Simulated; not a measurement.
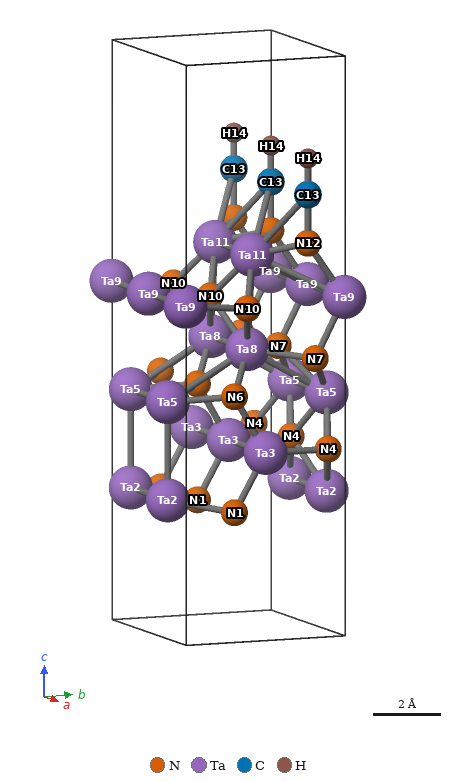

Figure 1. The structure as given in the input (ball-and-stick view of the 2 × 1 repeat of the cell, with the vacuum cut short, seen slightly off an axis; atoms are numbered from 1 in the order of the input). An atom can appear more than once, as a periodic image.

Ta$_{6}$HCN$_{6}$: geometry relaxation (part 1 of 3)

- system: Ta$_{6}$HCN$_{6}$ (slab, 14 atoms in the cell)
- method: DFT PBEsol, scalar-relativistic, plane waves, PAW, no spin polarisation

The structure derives from an entry of the Crystallography Open Database. The input holds or restrains some coordinates. Forces given for the steps count only the free coordinates. It belongs to a series of runs on one base structure; here: CH put at a top N site. Figures and captions count atoms from 1; the log counts them from 0 in places.

Input file:
```yaml
crystal:
  lattice:
    - [2.8959972776, 0.0, 0.0]
    - [0.0, 5.1789208688, 0.0]
    - [0.0, 0.0, 28.1136749785]
  atoms:
    - { symbol: "N", position: [0.0, 0.3033145299, 0.3023439663] }
    - { symbol: Ta, position: [0.5, 0.0, 0.3119219846] }
    - { symbol: Ta, position: [0.0, 0.5, 0.3650998661] }
    - { symbol: "N", position: [0.0, 0.8933709402, 0.3650998661] }
    - { symbol: Ta, position: [0.5, 0.0, 0.4182777477] }
    - { symbol: "N", position: [0.0, 0.3033145299, 0.427855766] }
    - { symbol: "N", position: [0.0, 0.8120351403, 0.4639278315] }
    - { symbol: Ta, position: [0.5, 0.5007561726, 0.4704317451] }
    - { symbol: Ta, position: [0.0, -0.0044633574, 0.5286609871] }
    - { symbol: "N", position: [0.0, 0.3848858399, 0.5223766605] }
    - { symbol: Ta, position: [0.5, 0.5315047168, 0.5721549598] }
    - { symbol: "N", position: [0.0, 0.7657687243, 0.5891600168] }
    - { symbol: C, position: [0.0, 0.7657687243, 0.6418034368] }
    - { symbol: H, position: [0.0, 0.7657687243, 0.680930303] }
basis:
  ecutwfc: 420
kpoints:
  mp_grid: { grid: [10, 6, 1] }
hamiltonian:
  xc: pbesol
scf:
  occupations: { method: gaussian, width: 0.1 }
output:
  forces: true
  eigenvalues: true
  write_density: true
  write_potential: true
  elf: true
  volumetric_format: npy
relax:
  adjacent_minimum: "off"
  f_tol: 0.03
  max_steps: 70
  constraints: [{ sites: [0, 1, 2, 3, 4, 5] }]
efield:
  axis: 3
  dipole_correction: true
  ramp_width: 0.04
```

Launch command:
```bash
dft run input.yaml --threads 2 --pin off --max-ram 5120MiB --backend cpu --events-out ev --progress --plain --runs-dir out
```

Output:
```
Engine: dft, aarch64-unknown-linux-gnu
Pseudopotentials: kind: paw
Pseudopotential: N, paw, valence charge 5, recommended cutoff 420 eV (normal), N.paw
Pseudopotential: Ta, paw, valence charge 13, recommended cutoff 420 eV (normal), Ta.paw
Pseudopotential: C, paw, valence charge 4, recommended cutoff 420 eV (normal), C.paw
Pseudopotential: H, paw, valence charge 1, recommended cutoff 420 eV (normal), H.paw
Functional definition: PBEsol
  exchange = pbesol_x
  correlation = pbesol_c
Crystal: 14 atoms, lattice volume = 421.653 Å³
Basis set: ecut = 420 eV, 8177 PW (Γ), exchange–correlation on 40×72×384 points (8 copies of the dense FFT grid, shifted against one another)
Bands: 71, of which v1, the nominal top of the filled ones, is band 57 counted from 1 (56 counted from 0)
Symmetry: 2 space group operations
Space group: Pm (ITA 6), of the structure as read, at distance tolerance 7.5e-5 Å
k-points: 24 of 60 (time reversal used)
Non-local potential: N, projectors of the file, l = 0: 2, l = 1: 2, l = 2: 1
Non-local potential: Ta, projectors of the file, l = 0: 3, l = 1: 2, l = 2: 2, l = 3: 1
Non-local potential: C, projectors of the file, l = 0: 2, l = 1: 2, l = 2: 1
Non-local potential: H, projectors of the file, l = 0: 2, l = 1: 1
PAW form: soft (Blöchl's): semilocal exchange-correlation on the pseudo side does not see the compensation charge
PAW frozen core: N, regenerated for the run's functional, and the local potential with it (the file was generated under x = pbe(κ = 0.804, μ = 0.2195149727645171), c = pbe(β = 0.06672455060314922))
PAW frozen core: Ta, regenerated for the run's functional, and the local potential with it (the file was generated under x = pbe(κ = 0.804, μ = 0.2195149727645171), c = pbe(β = 0.06672455060314922))
PAW frozen core: C, regenerated for the run's functional, and the local potential with it (the file was generated under x = pbe(κ = 0.804, μ = 0.2195149727645171), c = pbe(β = 0.06672455060314922))
PAW one-centre angular grid: N, 110 points (default); XC on 64 Gauss nodes
PAW one-centre angular grid: Ta, 590 points (default); XC on 64 Gauss nodes
PAW one-centre angular grid: C, 110 points (default); XC on 64 Gauss nodes
PAW one-centre angular grid: H, 110 points (default); XC on 64 Gauss nodes
Initial density: superposition of atomic densities (neutral atoms: chi_scale 0, normalization atom), corrected by the library's trained network
Initial wavefunctions: pseudopotential atomic-orbital guess
Functional: x = pbesol(κ = 0.804, μ = 0.12345679012345678), c = pbesol(β = 0.046)
SCF iter   1: F=—  HF=-61377.222088 eV  |F-HF|=—  |Δ(HF+E_count)|=         —  Δρ=1.31e-2  dr2=3.90e0  ethr=1.77e-3  p=0.060 e·Å  D=2.59e-2 V/Å  ΔV_dip=-0.73 eV  dr2_dipole=1.10e0  V_vac-E_F(+/−)=4.23/4.96 eV  ⟨swp⟩=9.5  Hψ=9200  notcnv=0  defer=4
efield: sawtooth ramp at fractional position 0.9716 (placed from the atoms, in the widest stretch of the axis that holds none; the zero of the levels goes with the place), width 0.0400; the density the first Hamiltonian is built on has a dipole p = 0.060 e·Å; the dipole correction subtracts the counter field D = 2.59e-2 V/Å, which shifts the + side's vacuum level by -0.73 eV against the − side's; the planar-averaged density in the ramp window peaks in size at 1.2e-5 e/Å³
preconditioner: auto → LDOS  [metal: Δε(μ)=0.023 eV  Ē_g=8.930 eV  σ=0.100 eV  W_gap=0.13  n_scr=58 (ndim 8)  ℏωp=14.6 eV  f_vac=0.570  D(μ)=8.19/eV (n_scr^D=42)  β→1.0]
SCF iter   2: F=—  HF=-61377.007943 eV  |F-HF|=—  |Δ(HF+E_count)|=   2.14e-1  Δρ=5.85e-3  dr2=2.51e-1  ethr=1.77e-3  p=0.102 e·Å  D=4.39e-2 V/Å  ΔV_dip=-1.23 eV  dr2_dipole=6.76e-3  V_vac-E_F(+/−)=3.43/4.66 eV  ⟨swp⟩=2.5  Hψ=2569  notcnv=0  defer=187
SCF iter   3: F=—  HF=-61376.989522 eV  |F-HF|=—  |Δ(HF+E_count)|=   1.84e-2  Δρ=2.02e-3  dr2=4.65e-2  ethr=2.22e-4  p=0.111 e·Å  D=4.75e-2 V/Å  ΔV_dip=-1.33 eV  dr2_dipole=1.96e-3  V_vac-E_F(+/−)=3.37/4.70 eV  ⟨swp⟩=2.0  Hψ=2312  notcnv=0  defer=191
SCF iter   4: F=—  HF=-61376.985522 eV  |F-HF|=—  |Δ(HF+E_count)|=   4.00e-3  Δρ=6.83e-4  dr2=8.25e-3  ethr=4.12e-5  p=0.112 e·Å  D=4.81e-2 V/Å  ΔV_dip=-1.35 eV  dr2_dipole=8.84e-5  V_vac-E_F(+/−)=3.31/4.66 eV  ⟨swp⟩=2.0  Hψ=2124  notcnv=0  defer=191
SCF iter   5: F=—  HF=-61376.985629 eV  |F-HF|=—  |Δ(HF+E_count)|=   1.07e-4  Δρ=3.20e-4  dr2=1.06e-3  ethr=7.30e-6  p=0.113 e·Å  D=4.84e-2 V/Å  ΔV_dip=-1.36 eV  dr2_dipole=1.38e-6  V_vac-E_F(+/−)=3.29/4.65 eV  ⟨swp⟩=1.6  Hψ=1855  notcnv=0  defer=185
SCF iter   6: F=—  HF=-61376.985651 eV  |F-HF|=—  |Δ(HF+E_count)|=   2.17e-5  Δρ=1.46e-4  dr2=9.00e-5  ethr=9.41e-7  p=0.113 e·Å  D=4.86e-2 V/Å  ΔV_dip=-1.37 eV  dr2_dipole=2.62e-6  V_vac-E_F(+/−)=3.28/4.65 eV  ⟨swp⟩=2.1  Hψ=2144  notcnv=0  defer=185
SCF iter   7: F=—  HF=-61376.985679 eV  |F-HF|=—  |Δ(HF+E_count)|=   2.85e-5  Δρ=8.09e-5  dr2=3.25e-5  ethr=1.99e-8  p=0.113 e·Å  D=4.86e-2 V/Å  ΔV_dip=-1.37 eV  dr2_dipole=6.31e-6  V_vac-E_F(+/−)=3.28/4.65 eV  ⟨swp⟩=28.1  Hψ=21769  notcnv=0
SCF iter   8: F=-61376.985693 eV  HF=-61376.985690 eV  |F-HF|=2.12e-6  |Δ(HF+E_count)|=   1.14e-5  Δρ=3.84e-5  dr2=4.77e-6  ethr=1.99e-8  p=0.113 e·Å  D=4.86e-2 V/Å  ΔV_dip=-1.37 eV  dr2_dipole=7.47e-8  V_vac-E_F(+/−)=3.28/4.65 eV  ⟨swp⟩=16.7  Hψ=16846  notcnv=0
SCF 1 converged in 8 iterations: F = -61376.985693 eV  dr2 = 4.77e-6
  Residual-converged pass: ⟨swp⟩=1.0  Hψ=1800  notcnv=0  max |occ|·‖R‖ = 7.0e-9 eV (tolerance 1.0e-8 eV)  dr2=4.77e-6  dr2_onsite=5.75e-8  max |Δocc| = 1.7e-10
  greatest PAW one-centre occupation: 1.000 electrons in one spin orbital (limit 2), on the Ta atom at site 2 (counted from 0), in its partial waves of l = 0
relax step   1: F+E_penalty+E_count = -61376.98569253 eV  Δ(F+E_penalty+E_count) = +0.000e0 eV  max|allowed force component| = 5.600e0 eV/Å  Δτ_max = 0.0000 Å  (8 SCF iters, dr2 threshold 2.25e-5 eV, accepted)
Initial density: handed on by an earlier stage of this run
Initial wavefunctions: those handed on with the density
iter 1 solved again at ethr=8.56e-4 eV; its pass at ethr=3.10e-3 eV (dr2=9.67e-1 eV) is discarded
SCF iter   1: F=—  HF=-61379.045772 eV  |F-HF|=—  |Δ(HF+E_count)|=         —  Δρ=1.31e-2  dr2=9.74e-1  ethr=8.56e-4  p=0.113 e·Å  D=4.86e-2 V/Å  ΔV_dip=-1.37 eV  dr2_dipole=4.43e-4  V_vac-E_F(+/−)=3.26/4.63 eV  ⟨swp⟩=1.0  Hψ=7001  notcnv=0  defer=167
efield: sawtooth ramp at fractional position 0.9716 (handed on by an earlier solve), width 0.0400; the density the first Hamiltonian is built on has a dipole p = 0.113 e·Å; the dipole correction subtracts the counter field D = 4.86e-2 V/Å, which shifts the + side's vacuum level by -1.37 eV against the − side's; the planar-averaged density in the ramp window peaks in size at 7.9e-6 e/Å³
preconditioner: auto → LDOS  [metal: Δε(μ)=0.028 eV  Ē_g=9.051 eV  σ=0.100 eV  W_gap=0.16  n_scr=58 (ndim 8)  ℏωp=14.6 eV  f_vac=0.571  D(μ)=6.94/eV (n_scr^D=36)  β→1.0]
SCF iter   2: F=—  HF=-61378.908322 eV  |F-HF|=—  |Δ(HF+E_count)|=   1.37e-1  Δρ=6.07e-3  dr2=2.09e-1  ethr=8.56e-4  p=0.142 e·Å  D=6.08e-2 V/Å  ΔV_dip=-1.71 eV  dr2_dipole=1.42e-2  V_vac-E_F(+/−)=2.95/4.66 eV  ⟨swp⟩=3.6  Hψ=2624  notcnv=0  defer=167
SCF iter   3: F=—  HF=-61378.872512 eV  |F-HF|=—  |Δ(HF+E_count)|=   3.58e-2  Δρ=1.17e-3  dr2=1.22e-2  ethr=1.85e-4  p=0.127 e·Å  D=5.46e-2 V/Å  ΔV_dip=-1.54 eV  dr2_dipole=1.06e-5  V_vac-E_F(+/−)=3.13/4.67 eV  ⟨swp⟩=2.0  Hψ=2738  notcnv=0  defer=178
SCF iter   4: F=—  HF=-61378.871917 eV  |F-HF|=—  |Δ(HF+E_count)|=   5.95e-4  Δρ=4.28e-4  dr2=8.74e-4  ethr=1.08e-5  p=0.125 e·Å  D=5.35e-2 V/Å  ΔV_dip=-1.50 eV  dr2_dipole=2.03e-5  V_vac-E_F(+/−)=3.17/4.68 eV  ⟨swp⟩=2.8  Hψ=2471  notcnv=0  defer=179
SCF iter   5: F=—  HF=-61378.871878 eV  |F-HF|=—  |Δ(HF+E_count)|=   3.84e-5  Δρ=1.54e-4  dr2=1.29e-4  ethr=7.74e-7  p=0.125 e·Å  D=5.37e-2 V/Å  ΔV_dip=-1.51 eV  dr2_dipole=2.88e-5  V_vac-E_F(+/−)=3.17/4.68 eV  ⟨swp⟩=2.8  Hψ=2589  notcnv=0  defer=179
SCF iter   6: F=-61378.871896 eV  HF=-61378.871908 eV  |F-HF|=1.15e-5  |Δ(HF+E_count)|=   2.91e-5  Δρ=5.93e-5  dr2=2.26e-5  ethr=8.85e-8  p=0.126 e·Å  D=5.39e-2 V/Å  ΔV_dip=-1.51 eV  dr2_dipole=7.29e-6  V_vac-E_F(+/−)=3.17/4.68 eV  ⟨swp⟩=27.9  Hψ=20915  notcnv=0
SCF 2 converged in 6 iterations: F = -61378.871896 eV  dr2 = 2.26e-5
[... from here on the iterations of each SCF are left out, up to the last one ...]
relax step   2: F+E_penalty+E_count = -61378.87189598 eV  Δ(F+E_penalty+E_count) = -1.886e0 eV  max|allowed force component| = 4.487e0 eV/Å  Δτ_max = 0.1952 Å  (6 SCF iters, dr2 threshold 1.00e-4 eV, accepted)
efield: sawtooth ramp at fractional position 0.9716 (handed on by an earlier solve), width 0.0400; the density the first Hamiltonian is built on has a dipole p = 0.126 e·Å; the dipole correction subtracts the counter field D = 5.39e-2 V/Å, which shifts the + side's vacuum level by -1.51 eV against the − side's; the planar-averaged density in the ramp window peaks in size at 8.0e-6 e/Å³
preconditioner: auto → LDOS  [metal: Δε(μ)=0.035 eV  Ē_g=9.131 eV  σ=0.100 eV  W_gap=0.20  n_scr=58 (ndim 8)  ℏωp=14.6 eV  f_vac=0.576  D(μ)=6.94/eV (n_scr^D=36)  β→1.0]
SCF 3 converged in 5 iterations: F = -61379.945155 eV  dr2 = 4.06e-5
relax step   3: F+E_penalty+E_count = -61379.94515530 eV  Δ(F+E_penalty+E_count) = -1.073e0 eV  max|allowed force component| = 3.140e0 eV/Å  Δτ_max = 0.2000 Å  (5 SCF iters, dr2 threshold 1.00e-4 eV, accepted)
efield: sawtooth ramp at fractional position 0.9716 (handed on by an earlier solve), width 0.0400; the density the first Hamiltonian is built on has a dipole p = 0.115 e·Å; the dipole correction subtracts the counter field D = 4.92e-2 V/Å, which shifts the + side's vacuum level by -1.38 eV against the − side's; the planar-averaged density in the ramp window peaks in size at 8.9e-6 e/Å³
preconditioner: auto → LDOS  [metal: Δε(μ)=0.011 eV  Ē_g=9.136 eV  σ=0.100 eV  W_gap=0.06  n_scr=58 (ndim 8)  ℏωp=14.6 eV  f_vac=0.579  D(μ)=6.33/eV (n_scr^D=32)  β→1.0]
SCF 4 converged in 6 iterations: F = -61380.687871 eV  dr2 = 1.01e-5
relax step   4: F+E_penalty+E_count = -61380.68787069 eV  Δ(F+E_penalty+E_count) = -7.427e-1 eV  max|allowed force component| = 1.418e0 eV/Å  Δτ_max = 0.1949 Å  (6 SCF iters, dr2 threshold 1.00e-4 eV, accepted)
efield: sawtooth ramp at fractional position 0.9716 (handed on by an earlier solve), width 0.0400; the density the first Hamiltonian is built on has a dipole p = 0.081 e·Å; the dipole correction subtracts the counter field D = 3.46e-2 V/Å, which shifts the + side's vacuum level by -0.97 eV against the − side's; the planar-averaged density in the ramp window peaks in size at 6.0e-6 e/Å³
preconditioner: auto → LDOS  [metal: Δε(μ)=0.010 eV  Ē_g=9.195 eV  σ=0.100 eV  W_gap=0.05  n_scr=58 (ndim 8)  ℏωp=14.6 eV  f_vac=0.586  D(μ)=6.59/eV (n_scr^D=36)  β→1.0]
SCF 5 converged in 5 iterations: F = -61380.866484 eV  dr2 = 6.78e-5
relax step   5: F+E_penalty+E_count = -61380.86648412 eV  Δ(F+E_penalty+E_count) = -1.786e-1 eV  max|allowed force component| = 3.061e-1 eV/Å  Δτ_max = 0.1932 Å  (5 SCF iters, dr2 threshold 1.00e-4 eV, accepted)
efield: sawtooth ramp at fractional position 0.9716 (handed on by an earlier solve), width 0.0400; the density the first Hamiltonian is built on has a dipole p = 0.066 e·Å; the dipole correction subtracts the counter field D = 2.84e-2 V/Å, which shifts the + side's vacuum level by -0.80 eV against the − side's; the planar-averaged density in the ramp window peaks in size at 5.0e-6 e/Å³
preconditioner: auto → LDOS  [metal: Δε(μ)=0.015 eV  Ē_g=9.163 eV  σ=0.100 eV  W_gap=0.09  n_scr=58 (ndim 8)  ℏωp=14.6 eV  f_vac=0.585  D(μ)=6.64/eV (n_scr^D=36)  β→1.0]
SCF 6 converged in 6 iterations: F = -61380.880022 eV  dr2 = 5.26e-7
relax step   6: F+E_penalty+E_count = -61380.88002154 eV  Δ(F+E_penalty+E_count) = -1.354e-2 eV  max|allowed force component| = 1.416e-1 eV/Å  Δτ_max = 0.1417 Å  (6 SCF iters, dr2 threshold 5.85e-6 eV, accepted)
efield: sawtooth ramp at fractional position 0.9716 (handed on by an earlier solve), width 0.0400; the density the first Hamiltonian is built on has a dipole p = 0.066 e·Å; the dipole correction subtracts the counter field D = 2.81e-2 V/Å, which shifts the + side's vacuum level by -0.79 eV against the − side's; the planar-averaged density in the ramp window peaks in size at 5.1e-6 e/Å³
preconditioner: auto → LDOS  [metal: Δε(μ)=0.039 eV  Ē_g=9.171 eV  σ=0.100 eV  W_gap=0.22  n_scr=58 (ndim 8)  ℏωp=14.6 eV  f_vac=0.585  D(μ)=7.04/eV (n_scr^D=36)  β→1.0]
SCF 7 converged in 5 iterations: F = -61380.883424 eV  dr2 = 1.07e-6
```

The PBEsol relaxation behind this (14 atoms in its input) took 8.1 min (wall time) on 2 threads of Arm Neoverse V1, with a peak memory of 0.97 GiB. The host was shared, and the program was a development build.
